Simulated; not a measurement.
**Run report: SiSbPNH₇, molecular dynamics (part 1 of 2)**

SiSbPNH₇, computed with RKS BLYP-d3bj/def2-SVP.

The geometry comes from this level: PBE0-D4/def2-TZVP.

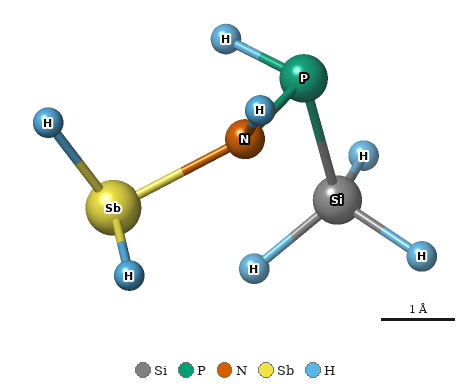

Figure 1. The structure as given in the input (ball-and-stick view, seen at a tilt). Sticks mark near contacts.

Input file
```yaml
crystal:
  periodic: [false, false, false]
  atoms:
    - {symbol: Si, position_ang: [-0.805874, 1.893490, 0.083350]}
    - {symbol: P, position_ang: [0.966251, 0.727899, 0.848824]}
    - {symbol: N, position_ang: [1.010225, -0.594888, -0.228440]}
    - {symbol: Sb, position_ang: [-0.406456, -2.051914, -0.403178]}
    - {symbol: H, position_ang: [-0.396164, 2.627310, -1.142359]}
    - {symbol: H, position_ang: [-1.208027, 2.867436, 1.134494]}
    - {symbol: H, position_ang: [-1.973185, 1.032065, -0.257310]}
    - {symbol: H, position_ang: [0.277474, 0.212197, 1.990476]}
    - {symbol: H, position_ang: [1.955862, -0.888697, -0.422941]}
    - {symbol: H, position_ang: [0.138227, -2.586144, -1.938742]}
    - {symbol: H, position_ang: [0.507165, -3.295754, 0.356227]}
basis:
  gaussian: {orbitals: def2-SVP}
hamiltonian: {xc: {name: BLYP}, dispersion: d3bj}
md: {timestep: 1 fs, n_steps: 20, ensemble: nvt_langevin, temperature: 500, initial_velocities: maxwell_boltzmann, friction: 0.01, seed: 53}
```

Command:
```bash
dft run in.yaml --threads 4 --pin off --events-out ev --progress --plain --max-ram 10444MiB
```

What the program printed
```
Functional definition: BLYP
  name "BLYP"
  cite "Becke, Phys. Rev. A 38, 3098 (1988) doi:10.1103/PhysRevA.38.3098"
  cite "Lee, Yang & Parr, Phys. Rev. B 37, 785 (1988) doi:10.1103/PhysRevB.37.785"
  parameter beta = 0.0042
  parameter a = 0.04918
  parameter b = 0.132
  parameter c = 0.2533
  parameter d = 0.349
  exchange = b88_x(beta = beta)
  correlation = lyp_c(a = a, b = b, c = c, d = d)
1297 factors; their error is unknown
mean field evaluation 1: about -25289.2206 eV, gradient 6.3e1 eV
mean field evaluation 2: about -25216.8155 eV, gradient 1.5e2 eV
mean field evaluation 4: about -25297.5351 eV, gradient 1.2e1 eV
mean field evaluation 8: about -25298.0350 eV, gradient 2.6e-1 eV
mean field evaluation 16: about -25297.9823 eV, gradient 3.6e-4 eV
mean field -25297.98230934 eV, -929.6837022798 hartree, gradient 2.8e-5 eV, S^2 0.000000; 0 other end points of the search recorded, 0 dependent functions left out
the calculation of the forces begins
reference -25297.98271465 eV, -929.6837171750 hartree; 33, 33 occupied and 78, 78 virtual orbitals, 1297 factors
md step     0: t =     0.00 fs  T =   454.5 K  F+E_penalty+E_count = -25298.71615215 eV  E_kin = 0.646300 eV  (29 SCF iters)
these checks for a lower state are left out or cut short: starts, cluster_reference, orbital_swaps, neighbouring_geometries, increment
1297 factors; their error is unknown
mean field -25297.95107450 eV, -929.6825544209 hartree, gradient 1.9e-5 eV, S^2 0.000000; 0 other end points of the search recorded, 0 dependent functions left out
[... from here on the field's lines of each further geometry are left out, up to the last ...]
md step     1: t =     1.00 fs  T =   436.3 K  F+E_penalty+E_count = -25298.68485222 eV  E_kin = 0.620297 eV  (30 SCF iters, 3 dispersion substeps)
md step     2: t =     2.00 fs  T =   367.6 K  F+E_penalty+E_count = -25298.61959390 eV  E_kin = 0.522708 eV  (30 SCF iters, 3 dispersion substeps)
md step     3: t =     3.00 fs  T =   325.9 K  F+E_penalty+E_count = -25298.53595271 eV  E_kin = 0.463363 eV  (30 SCF iters, 3 dispersion substeps)
md step     4: t =     4.00 fs  T =   279.7 K  F+E_penalty+E_count = -25298.45966595 eV  E_kin = 0.397746 eV  (30 SCF iters, 3 dispersion substeps)
md step     5: t =     5.00 fs  T =   258.3 K  F+E_penalty+E_count = -25298.42785471 eV  E_kin = 0.367200 eV  (30 SCF iters, 3 dispersion substeps)
md step     6: t =     6.00 fs  T =   249.9 K  F+E_penalty+E_count = -25298.43889764 eV  E_kin = 0.355271 eV  (30 SCF iters, 3 dispersion substeps)
md step     7: t =     7.00 fs  T =   280.6 K  F+E_penalty+E_count = -25298.45785466 eV  E_kin = 0.398955 eV  (30 SCF iters, 3 dispersion substeps)
md step     8: t =     8.00 fs  T =   275.3 K  F+E_penalty+E_count = -25298.45285690 eV  E_kin = 0.391396 eV  (30 SCF iters, 3 dispersion substeps)
md step     9: t =     9.00 fs  T =   246.7 K  F+E_penalty+E_count = -25298.41758198 eV  E_kin = 0.350818 eV  (30 SCF iters, 3 dispersion substeps)
md step    10: t =    10.00 fs  T =   240.3 K  F+E_penalty+E_count = -25298.37863556 eV  E_kin = 0.341621 eV  (30 SCF iters, 3 dispersion substeps)
md step    11: t =    11.00 fs  T =   246.3 K  F+E_penalty+E_count = -25298.35766492 eV  E_kin = 0.350180 eV  (29 SCF iters, 3 dispersion substeps)
md step    12: t =    12.00 fs  T =   267.2 K  F+E_penalty+E_count = -25298.35814164 eV  E_kin = 0.379853 eV  (30 SCF iters, 3 dispersion substeps)
md step    13: t =    13.00 fs  T =   258.9 K  F+E_penalty+E_count = -25298.37391680 eV  E_kin = 0.368137 eV  (30 SCF iters, 3 dispersion substeps)
md step    14: t =    14.00 fs  T =   285.5 K  F+E_penalty+E_count = -25298.40879604 eV  E_kin = 0.405928 eV  (30 SCF iters, 3 dispersion substeps)
md step    15: t =    15.00 fs  T =   299.8 K  F+E_penalty+E_count = -25298.45403851 eV  E_kin = 0.426314 eV  (30 SCF iters, 3 dispersion substeps)
md step    16: t =    16.00 fs  T =   300.8 K  F+E_penalty+E_count = -25298.48074463 eV  E_kin = 0.427754 eV  (30 SCF iters, 3 dispersion substeps)
md step    17: t =    17.00 fs  T =   317.6 K  F+E_penalty+E_count = -25298.47556954 eV  E_kin = 0.451543 eV  (30 SCF iters, 3 dispersion substeps)
md step    18: t =    18.00 fs  T =   277.1 K  F+E_penalty+E_count = -25298.45140516 eV  E_kin = 0.394008 eV  (30 SCF iters, 3 dispersion substeps)
md step    19: t =    19.00 fs  T =   250.5 K  F+E_penalty+E_count = -25298.43224998 eV  E_kin = 0.356129 eV  (30 SCF iters, 3 dispersion substeps)
the calculation of the forces begins
reference -25297.72005197 eV, -929.6740644992 hartree; 33, 33 occupied and 78, 78 virtual orbitals, 1297 factors
1297 factors; their error is unknown
mean field evaluation 192: about -25297.7196 eV, gradient 3.2e-2 eV
mean field -25297.71964324 eV, -929.6740494790 hartree, gradient 2.0e-5 eV, S^2 0.000000; 1 other end points of the search recorded, 0 dependent functions left out
the calculation of the forces begins
reference -25297.72005197 eV, -929.6740644992 hartree; 33, 33 occupied and 78, 78 virtual orbitals, 1297 factors
md step    20: t =    20.00 fs  T =   243.0 K  F+E_penalty+E_count = -25298.43711714 eV  E_kin = 0.345474 eV  (30 SCF iters, 3 dispersion substeps)
```

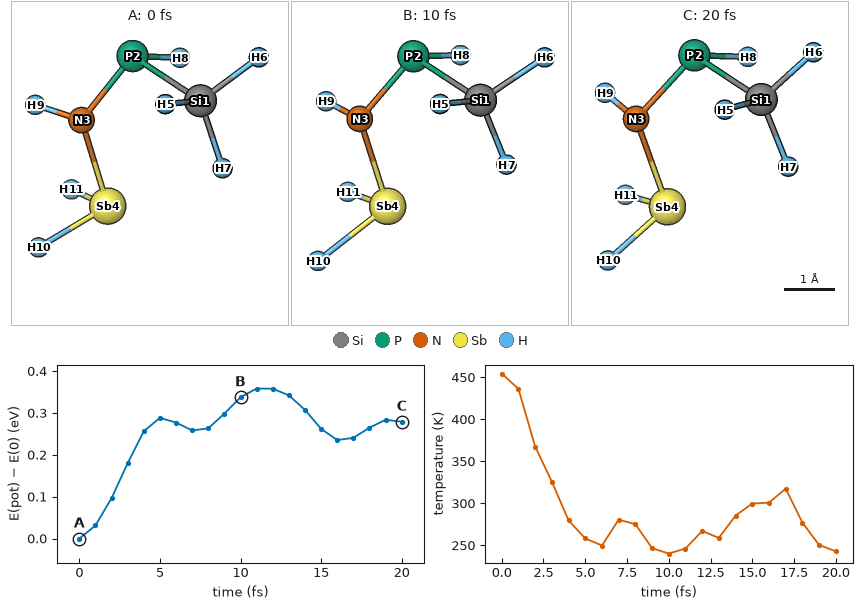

Figure 2. Frames of the molecular dynamics (ball-and-stick, seen at a tilt) above the curves, on which the letters mark them. The trajectory kept here has 21 frames over 20 fs. The temperature starts at 455 K, ranges from 240 to 455 K and averages 272 K over the second half. The potential energy ends 0.279 eV above its first value. After an unweighted best fit of the last frame on the first, the root-mean-square displacement is 0.20 Å, and H9 has moved furthest (0.41 Å).

```
Total energy: -25298.43752586 eV, -929.7004311784 hartree
Atom 0 at    -0.797424     1.936397     0.125105 Å, force    -0.240177     0.040260    -1.462666 eV/Å
Atom 1 at     0.937336     0.738993     0.904416 Å, force    -0.160916    -0.341916     0.780453 eV/Å
Atom 2 at     1.103747    -0.579177    -0.286695 Å, force    -0.465354     0.688267     0.568141 eV/Å
Atom 3 at    -0.424877    -2.055212    -0.427782 Å, force    -0.886295     0.402135     1.036228 eV/Å
Atom 4 at    -0.430701     2.621569    -1.200996 Å, force     0.032563    -0.314202     0.448489 eV/Å
Atom 5 at    -1.065649     3.030467     1.059066 Å, force    -0.199786     0.361276     0.596712 eV/Å
Atom 6 at    -2.039369     1.136147    -0.192554 Å, force     0.058200     0.052164     0.187283 eV/Å
Atom 7 at     0.138550     0.229771     2.121200 Å, force     0.488595     0.202601    -0.976712 eV/Å
Atom 8 at     1.969809    -0.975044     0.063627 Å, force     0.690695    -0.689459    -0.339867 eV/Å
Atom 9 at    -0.164743    -2.749571    -1.926190 Å, force     0.401088    -0.139788    -1.176499 eV/Å
Atom 10 at     0.502010    -3.365849     0.176996 Å, force     0.281387    -0.261337     0.338437 eV/Å
Dipole moment:    -0.079318    -0.286781     0.097378 e Å
```

Trajectory as extended XYZ (Å, eV, eV/Å), 19 of the 21 frames kept, from step=0 to step=20
```
11
Properties=species:S:1:pos:R:3:forces:R:3 step=0 time_fs=0.0 energy=-25298.71615 temperature=454.5
Si   -0.8059    1.8935    0.0833   -0.1475   0.0794  -0.0590
P     0.9663    0.7279    0.8488    0.5785   0.7069   0.4402
N     1.0102   -0.5949   -0.2284    0.1116   0.2218  -0.3118
Sb   -0.4065   -2.0519   -0.4032   -1.1614  -0.3346   0.0572
H    -0.3962    2.6273   -1.1424    0.0604   0.1232  -0.2030
H    -1.2080    2.8674    1.1345   -0.0807   0.1801   0.1708
H    -1.9732    1.0321   -0.2573   -0.1866  -0.1319  -0.0646
H     0.2775    0.2122    1.9905   -0.2166  -0.1219   0.3723
H     1.9559   -0.8887   -0.4229    0.6398  -0.1905  -0.1922
H     0.1382   -2.5861   -1.9387    0.1519  -0.1710  -0.3927
H     0.5072   -3.2958    0.3562    0.2507  -0.3615   0.1828
11
Properties=species:S:1:pos:R:3:forces:R:3 step=1 time_fs=1.0 energy=-25298.68485 temperature=436.3
Si   -0.8048    1.8988    0.0856    0.0347  -0.1863  -0.6073
P     0.9657    0.7273    0.8469    0.3818   0.5400   1.0064
N     1.0113   -0.5893   -0.2299    0.0953  -0.0191  -0.4938
Sb   -0.4064   -2.0524   -0.4040   -1.3968  -0.1942   0.3311
H    -0.3658    2.6254   -1.1641   -0.1313  -0.0505   0.1523
H    -1.2161    2.8343    1.1347   -0.1413   0.5238   0.4387
H    -1.9735    1.0219   -0.2222   -0.1353  -0.0785  -0.1513
H     0.2673    0.1946    2.0187    0.0446   0.1261  -0.1044
H     1.9461   -0.9388   -0.3849    0.6801  -0.0708  -0.1262
H     0.1115   -2.6035   -1.9202    0.2723  -0.2250  -0.6680
H     0.5010   -3.3005    0.3474    0.2960  -0.3653   0.2224
11
Properties=species:S:1:pos:R:3:forces:R:3 step=2 time_fs=2.0 energy=-25298.61959 temperature=367.6
Si   -0.8035    1.9037    0.0875    0.1344  -0.4352  -1.0203
P     0.9653    0.7267    0.8454    0.2552   0.4331   1.4760
N     1.0136   -0.5833   -0.2314    0.6140  -0.5025  -0.7441
Sb   -0.4067   -2.0526   -0.4047   -1.5238  -0.1447   0.5402
H    -0.3391    2.6227   -1.1832   -0.2950  -0.1729   0.4349
H    -1.2271    2.8065    1.1387   -0.1762   0.7775   0.6305
H    -1.9746    1.0103   -0.1906   -0.0552  -0.0046  -0.2255
H     0.2586    0.1788    2.0458    0.2350   0.3212  -0.4743
H     1.9467   -0.9904   -0.3473    0.1733   0.2792   0.0024
H     0.0880   -2.6234   -1.9088    0.3502  -0.2495  -0.8376
H     0.4990   -3.3096    0.3420    0.2880  -0.3015   0.2178
11
Properties=species:S:1:pos:R:3:forces:R:3 step=3 time_fs=3.0 energy=-25298.53595 temperature=325.9
Si   -0.8020    1.9081    0.0889    0.1489  -0.6193  -1.2359
P     0.9649    0.7265    0.8447    0.1939   0.3681   1.8299
N     1.0171   -0.5771   -0.2329    1.2794  -1.1073  -0.9450
Sb   -0.4071   -2.0527   -0.4052   -1.5215  -0.2089   0.6598
H    -0.3163    2.6190   -1.1969   -0.4217  -0.2426   0.6244
H    -1.2381    2.7860    1.1471   -0.1723   0.9099   0.7059
H    -1.9758    0.9986   -0.1620    0.0326   0.0780  -0.2900
H     0.2522    0.1652    2.0683    0.3562   0.4614  -0.7300
H     1.9524   -1.0402   -0.3103   -0.4944   0.7537   0.0886
H     0.0681   -2.6465   -1.9052    0.3794  -0.2307  -0.8703
H     0.5016   -3.3240    0.3413    0.2195  -0.1623   0.1625
11
Properties=species:S:1:pos:R:3:forces:R:3 step=4 time_fs=4.0 energy=-25298.45967 temperature=279.7
Si   -0.8005    1.9123    0.0899    0.0970  -0.6843  -1.1930
P     0.9643    0.7273    0.8447    0.1936   0.3393   2.0467
N     1.0219   -0.5713   -0.2344    1.7023  -1.6291  -1.0416
Sb   -0.4077   -2.0526   -0.4057   -1.4336  -0.3479   0.7042
H    -0.2970    2.6139   -1.2027   -0.5091  -0.2566   0.7093
H    -1.2478    2.7732    1.1630   -0.1113   0.8946   0.6195
H    -1.9750    0.9886   -0.1361    0.0908   0.1436  -0.3508
H     0.2496    0.1578    2.0829    0.4086   0.5373  -0.8654
H     1.9536   -1.0851   -0.2723   -0.9280   1.1623   0.0944
H     0.0500   -2.6711   -1.9078    0.3748  -0.1771  -0.7997
H     0.5077   -3.3412    0.3440    0.1149   0.0179   0.0764
11
Properties=species:S:1:pos:R:3:forces:R:3 step=6 time_fs=6.0 energy=-25298.43890 temperature=249.9
Si   -0.7970    1.9185    0.0908   -0.2101  -0.5273  -0.4334
P     0.9621    0.7280    0.8475    0.2851   0.4032   2.1073
N     1.0345   -0.5623   -0.2409    1.4702  -1.9325  -0.9502
Sb   -0.4096   -2.0524   -0.4072   -1.1042  -0.7487   0.4021
H    -0.2721    2.5965   -1.1897   -0.5364  -0.1297   0.5647
H    -1.2681    2.7754    1.2079    0.1564   0.5059   0.0439
H    -1.9713    0.9788   -0.1030    0.1384   0.2169  -0.4296
H     0.2580    0.1584    2.0882    0.3462   0.5168  -0.8497
H     1.9290   -1.1347   -0.1888   -0.7124   1.2890  -0.0589
H     0.0206   -2.7175   -1.9438    0.2514   0.0566  -0.2924
H     0.5230   -3.3750    0.3513   -0.0845   0.3499  -0.1037
```

Cost: the run behind this (11 atoms in its input) took 19 s of wall time on 4 threads of Intel Xeon 6975P-C. The host was shared with other jobs. The program was a development build.
